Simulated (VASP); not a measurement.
# A VASP study of Fe5SiB2 (rev-vdW-DF2): structure first, properties next, part 4 of 8

What structure and properties does rev-vdW-DF2 give Fe5SiB2, and how near are they to the measured ones? The start is a computed cell from the Materials Project.

VASP 6.6.1; rev-vdW-DF2, spin-polarised from a ferromagnetic start; plane waves and PAW (Fe, Si, B).

Still holding for the runs below: The magnetic state follows from one typed start and may not be the lowest.

So far, moment of the cell, from the last line of the log (μB): step 2 (full relaxation (rev-vdW-DF2)) 15.6. The relaxed cell has a = 5.470, c = 10.199 Å (conventional setting).

## 4. Single point with fields (rev-vdW-DF2)

A single point on the relaxed cell gives a clean self-consistent state, with density, ELF and potential written out.

INCAR

```
SYSTEM = Fe5SiB2
PREC = Accurate
ENCUT = 420
EDIFF = 1E-06
NELM = 100
ISMEAR = 1
SIGMA = 0.2
LREAL = .FALSE.
ALGO = Normal
GGA = MK
AGGAC = 0
LUSE_VDW = .TRUE.
PARAM1 = 0.1234
PARAM2 = 0.711357
ZAB_VDW = -1.8867
LASPH = .TRUE.
NBANDS = 92
ISPIN = 2
MAGMOM = 3 3 3 3 3 3 3 3 3 3 0 0 0 0 0 0
LMAXMIX = 4
LORBIT = 11
LWAVE = .FALSE.
LCHARG = .TRUE.
ISIF = 2
LELF = .TRUE.
LVHAR = .TRUE.
```

POSCAR

```
Fe5SiB2
1.0
   -2.7352438825      2.7352438825      5.0993441308
    2.7352438825     -2.7352438825      5.0993441308
    2.7352438825      2.7352438825     -5.0993441308
Fe Si B
10 2 4
Direct
    0.5308303156      0.0308303156      0.8347453457
    0.1960849699      0.6960849699      0.1652546543
    0.0308303156      0.1960849699      0.5000000000
    0.6960849699      0.5308303156      0.5000000000
    0.4691696844      0.9691696844      0.1652546543
    0.8039150301      0.3039150301      0.8347453457
    0.9691696844      0.8039150301      0.5000000000
    0.3039150301      0.4691696844      0.5000000000
    0.5000000000      0.5000000000      0.0000000000
    0.0000000000      0.0000000000      0.0000000000
    0.2500000000      0.2500000000      0.0000000000
    0.7500000000      0.7500000000      0.0000000000
    0.8788964707      0.3788964707      0.2577929414
    0.1211035293      0.6211035293      0.7422070586
    0.3788964707      0.1211035293      0.5000000000
    0.6211035293      0.8788964707      0.5000000000
```

KPOINTS

```
Automatic mesh
0
Gamma
6 6 6
0 0 0
```

Potentials, in the order of the species: Fe, Si and B (PBE family, release 64).

Run with:

```sh
mpirun -np 8 vasp_std
```

What it wrote:

```text
[banner, memory and clock lines left out]
running    8 mpi-ranks, on    1 nodes
 distrk:  each k-point on    8 cores,    1 groups
 distr:  one band on    1 cores,    8 groups

 POSCAR found type information on POSCAR FeSiB
 POSCAR found :  3 types and      16 ions
 [... a notice as in an earlier step ...]

 [... a notice as in an earlier step ...]

 [... a notice as in an earlier step ...]

 LDA part: xc-table for (Slater+PW92), standard interpolation
|                                                                             |
|           W    W    AA    RRRRR   N    N  II  N    N   GGGG   !!!           |
|           W    W   A  A   R    R  NN   N  II  NN   N  G    G  !!!           |
|           W    W  A    A  R    R  N N  N  II  N N  N  G       !!!           |
|           W WW W  AAAAAA  RRRRR   N  N N  II  N  N N  G  GGG   !            |
|           WW  WW  A    A  R   R   N   NN  II  N   NN  G    G                |
|           W    W  A    A  R    R  N    N  II  N    N   GGGG   !!!           |
|                                                                             |
|     The number of bands has been changed from the values supplied in        |
|     The orbitals not found in the WAVECAR file will be initialized with     |
|     random numbers, which is usually adequate. For correlated               |
|     calculations, however, you should redo the groundstate calculation.     |
|     I found NBANDS = 92. Now, NBANDS = 96.                                  |
|                                                                             |

 POSCAR, INCAR and KPOINTS ok, starting setup
 FFT: planning ... GRIDC
 FFT: planning ... GRID_SOFT
 FFT: planning ... GRID
 WAVECAR not read
 entering main loop
       N       E                     dE             d eps       ncg     rms          rms(c)
DAV:   1     0.827406749996E+03    0.82741E+03   -0.32770E+04 11624   0.109E+03
DAV:   2    -0.178726588394E+02   -0.84528E+03   -0.76467E+03 11520   0.290E+02
DAV:   3    -0.117920491624E+03   -0.10005E+03   -0.84637E+02 12048   0.119E+02
DAV:   4    -0.122925316351E+03   -0.50048E+01   -0.48967E+01 13824   0.297E+01
DAV:   5    -0.123009160075E+03   -0.83844E-01   -0.83746E-01 13672   0.334E+00    0.538E+01
DAV:   6    -0.114471378893E+03    0.85378E+01   -0.10265E+02 14944   0.104E+02    0.419E+01
DAV:   7    -0.117801032590E+03   -0.33297E+01   -0.63652E+01 13824   0.108E+02    0.585E+01
DAV:   8    -0.101031043431E+03    0.16770E+02   -0.22905E+01 15304   0.700E+01    0.101E+01
DAV:   9    -0.101099417112E+03   -0.68374E-01   -0.32168E+00 13736   0.926E+00    0.453E+00
DAV:  10    -0.100998311921E+03    0.10111E+00   -0.27394E-01 14864   0.503E+00    0.282E+00
DAV:  11    -0.100964895569E+03    0.33416E-01   -0.75903E-02 14960   0.305E+00    0.129E+00
DAV:  12    -0.100962533465E+03    0.23621E-02   -0.20784E-02 13272   0.830E-01    0.562E-01
DAV:  13    -0.100962257256E+03    0.27621E-03   -0.24219E-03 18848   0.531E-01    0.318E-01
DAV:  14    -0.100962252965E+03    0.42913E-05   -0.83432E-04 13352   0.223E-01    0.159E-01
DAV:  15    -0.100962251781E+03    0.11836E-05   -0.11879E-04 14792   0.694E-02    0.732E-02
DAV:  16    -0.100962235945E+03    0.15836E-04   -0.33630E-05 15136   0.631E-02    0.213E-02
DAV:  17    -0.100962235707E+03    0.23892E-06   -0.64061E-06 13960   0.131E-02
   1 F= -.10096224E+03 E0= -.10096357E+03  d E =0.399066E-02  mag=    15.6102
```

Run time: 1.7 min. Hardware: 8 MPI ranks of Intel Xeon 6975P-C (Granite Rapids), shared host; peak memory 2.7 GiB.

Parts of OUTCAR (step 4):

```text
 Found     30 irreducible k-points:

   k-points           NKPTS =     30   k-points in BZ     NKDIM =     30   number of bands    NBANDS=     96

   NELECT =     100.0000    total number of electrons

 E-fermi :   7.8952

 spin component 1
 k-point     1 :       0.0000    0.0000    0.0000
  band No.  band energies     occupation
    ...
     55       7.0982      1.00000
     56       7.1289      1.00000
     57       7.4038      1.00140
     58       7.5105      1.01016
     59       7.8075      0.83427
     60       8.3758     -0.00177
     61       8.3758     -0.00177
     62       8.5019     -0.00008
     63       8.5019     -0.00008
     64       9.0396     -0.00000
    ...

 k-point     2 :       0.1667    0.0000   -0.0000
  band No.  band energies     occupation
    ...
     54       7.2121      1.00001
     55       7.2328      1.00001
     56       7.2823      1.00006
     57       7.4419      1.00308
     58       7.6288      1.03393
     59       8.0106      0.09063
     60       8.1314     -0.03515
     61       8.2410     -0.01731
     62       8.4545     -0.00028
     63       8.7722     -0.00000
    ...

 k-point     3 :       0.3333   -0.0000    0.0000
  band No.  band energies     occupation
    ...
     54       7.0928      1.00000
     55       7.3533      1.00043
     56       7.3776      1.00077
     57       7.6676      1.03416
     58       7.8505      0.68380
     59       8.0561      0.00877
     60       8.1350     -0.03535
     61       8.3703     -0.00198
     62       8.6292     -0.00000
     63       9.3235     -0.00000
    ...

 k-point     4 :       0.5000    0.0000   -0.0000
  band No.  band energies     occupation
    ...
     54       7.1225      1.00000
     55       7.2794      1.00006
     56       7.2794      1.00006
     57       7.8247      0.77881
     58       7.8247      0.77881
     59       8.1728     -0.03219
     60       8.1728     -0.03219
     61       8.9020     -0.00000
     62       8.9020     -0.00000
     63       9.4025     -0.00000
    ...

Total vdW correction in eV:     13.3462415

  Total       -0.0302066     -0.0302066     -0.1598299      0.0000000     -0.0000000      0.0000000
  in kB       -0.3171361     -0.3171361     -1.6780399      0.0000000     -0.0000000      0.0000000
  external PRESSURE =      -0.7707707 kB  Pullay stress =       0.0000000 kB

 POSITION                                       TOTAL-FORCE (eV/Angst)
 -----------------------------------------------------------------------------------
      0.91561      3.65085     -1.39255         0.002446      0.002446     -0.008389
      1.81963     -0.91561      3.70679        -0.002446     -0.002446     -0.008389
      1.81963      0.91561     -1.39255        -0.002446      0.002446     -0.008389
      0.91561      1.81963      3.70679         0.002446     -0.002446     -0.008389
      1.81963     -0.91561      6.49190        -0.002446     -0.002446      0.008389
      0.91561      3.65085      1.39255         0.002446      0.002446      0.008389
      0.91561      1.81963      6.49190         0.002446     -0.002446      0.008389
      1.81963      0.91561      1.39255        -0.002446      0.002446      0.008389
      0.00000      0.00000      5.09934         0.000000      0.000000      0.000000
      0.00000      0.00000      0.00000         0.000000      0.000000      0.000000
      0.00000      0.00000      2.54967         0.000000      0.000000      0.000000
      0.00000      0.00000      7.64902         0.000000      0.000000      0.000000
     -0.66250      2.07275      5.09934        -0.006796     -0.006796      0.000000
      3.39774      0.66250      0.00000         0.006796      0.006796      0.000000
      0.66250      2.07275      0.00000         0.006796     -0.006796      0.000000
      2.07275      0.66250      5.09934        -0.006796      0.006796      0.000000
 -----------------------------------------------------------------------------------
    total drift:                                0.000000     -0.000000      0.000000

  FREE ENERGIE OF THE ION-ELECTRON SYSTEM (eV)
  ---------------------------------------------------
  free  energy   TOTEN  =      -100.9622357065 eV

  energy  without entropy=     -100.9662263678  energy(sigma->0) =     -100.96356593

Total vdW correction in eV:     13.3463054

[... 10 parts as in an earlier step ...]

[... 9 further parts left out ...]
```

With spin, VASP writes an ELF for each channel.

This step gave:

| Property | Result |
| --- | --- |
| SCF cycles | 17 |
| bands | 96 |
| pressure | -0.07708 GPa |

Valence electrons inside each PAW sphere by angular momentum. Sphere charges, by row:

| atom | s (e) | p (e) | d (e) | tot (e) |
| --- | --- | --- | --- | --- |
| Fe1 | 0.44 | 0.618 | 6.455 | 7.513 |
| Fe2 | 0.44 | 0.618 | 6.455 | 7.513 |
| Fe3 | 0.44 | 0.618 | 6.455 | 7.513 |
| Fe4 | 0.44 | 0.618 | 6.455 | 7.513 |
| Fe5 | 0.44 | 0.618 | 6.455 | 7.513 |
| Fe6 | 0.44 | 0.618 | 6.455 | 7.513 |
| Fe7 | 0.44 | 0.618 | 6.455 | 7.513 |
| Fe8 | 0.44 | 0.618 | 6.455 | 7.513 |
| Fe9 | 0.49 | 0.72 | 6.427 | 7.637 |
| Fe10 | 0.49 | 0.72 | 6.427 | 7.637 |
| Si11 | 0.751 | 0.979 | 0 | 1.73 |
| Si12 | 0.751 | 0.979 | 0 | 1.73 |
| B13 | 0.697 | 1.184 | 0 | 1.881 |
| B14 | 0.697 | 1.184 | 0 | 1.881 |
| B15 | 0.697 | 1.184 | 0 | 1.881 |
| B16 | 0.697 | 1.184 | 0 | 1.881 |

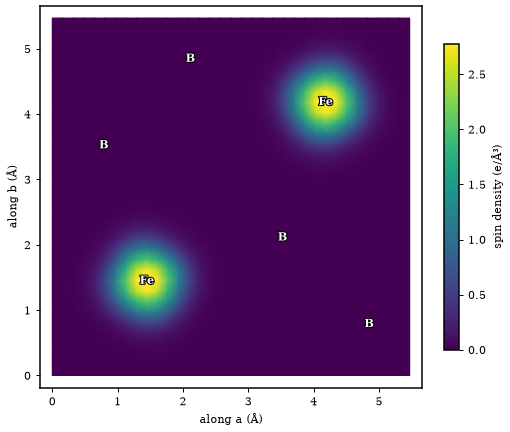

Spin density in the ab plane of the conventional cell at fractional z = 0.000, with atoms of Fe and B within 0.2 Å of it. The map starts off the cell's origin, so that atoms lie inside it.

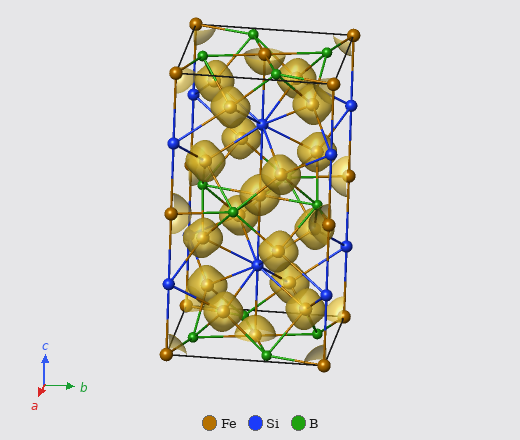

Surface of spin density = 0.4 e/Å³, which holds about 70 % of the integral of its size.

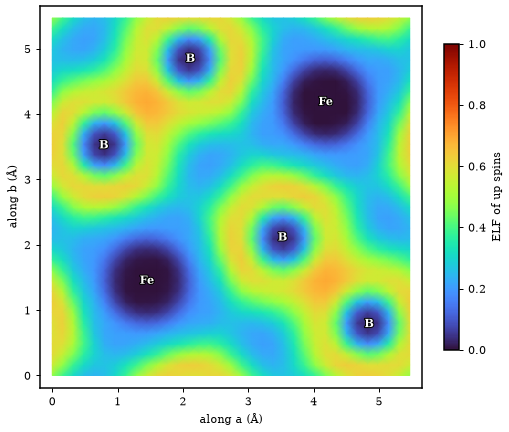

ELF of up spins in the ab plane of the conventional cell at fractional z = 0.000, with atoms of Fe and B within 0.2 Å of it. It is the smooth field of the valence electrons, not physical close to the nuclei. The map starts off the cell's origin, so that atoms lie inside it.

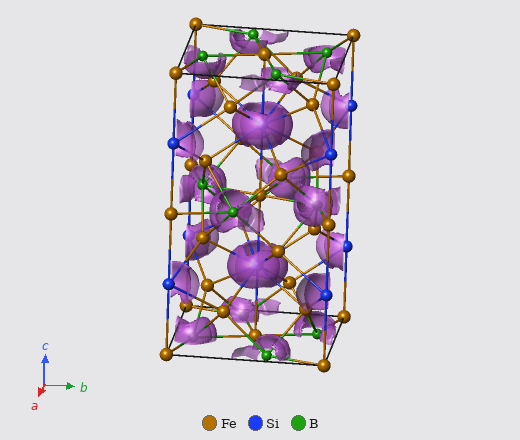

Surface of ELF of up spins = 0.61.

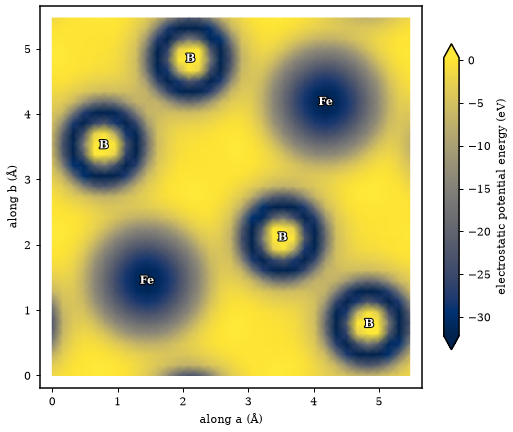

Electrostatic potential energy in the ab plane of the conventional cell at fractional z = 0.000, with atoms of Fe and B within 0.2 Å of it. With pseudopotentials it is smooth inside the atoms' cores, unlike the true potential. The map starts off the cell's origin, so that atoms lie inside it.

In this run the pressure is -0.08 GPa, small enough to go on.

[end of part 4 of 8]

[Lines on the potential files, build, host, timing and source positions are cut from VASP's logs without a mark.]

[Logs are printed without paths, hosts, clocks, repeated set-up lines and the standing remarks that a program may print on its own settings, such as how far it seeks lower states.]

[Hosts, paths, dates, database ids (printed as entryN), source tags and the programs' standing remarks are cut or masked in the printed files.]

[A measured line is paired with the nearest computed mode of its activity, which favours agreement.]

[In band tables of VASP the shares of atoms and orbitals are scaled to a sum of 1 inside the atoms' spheres.]
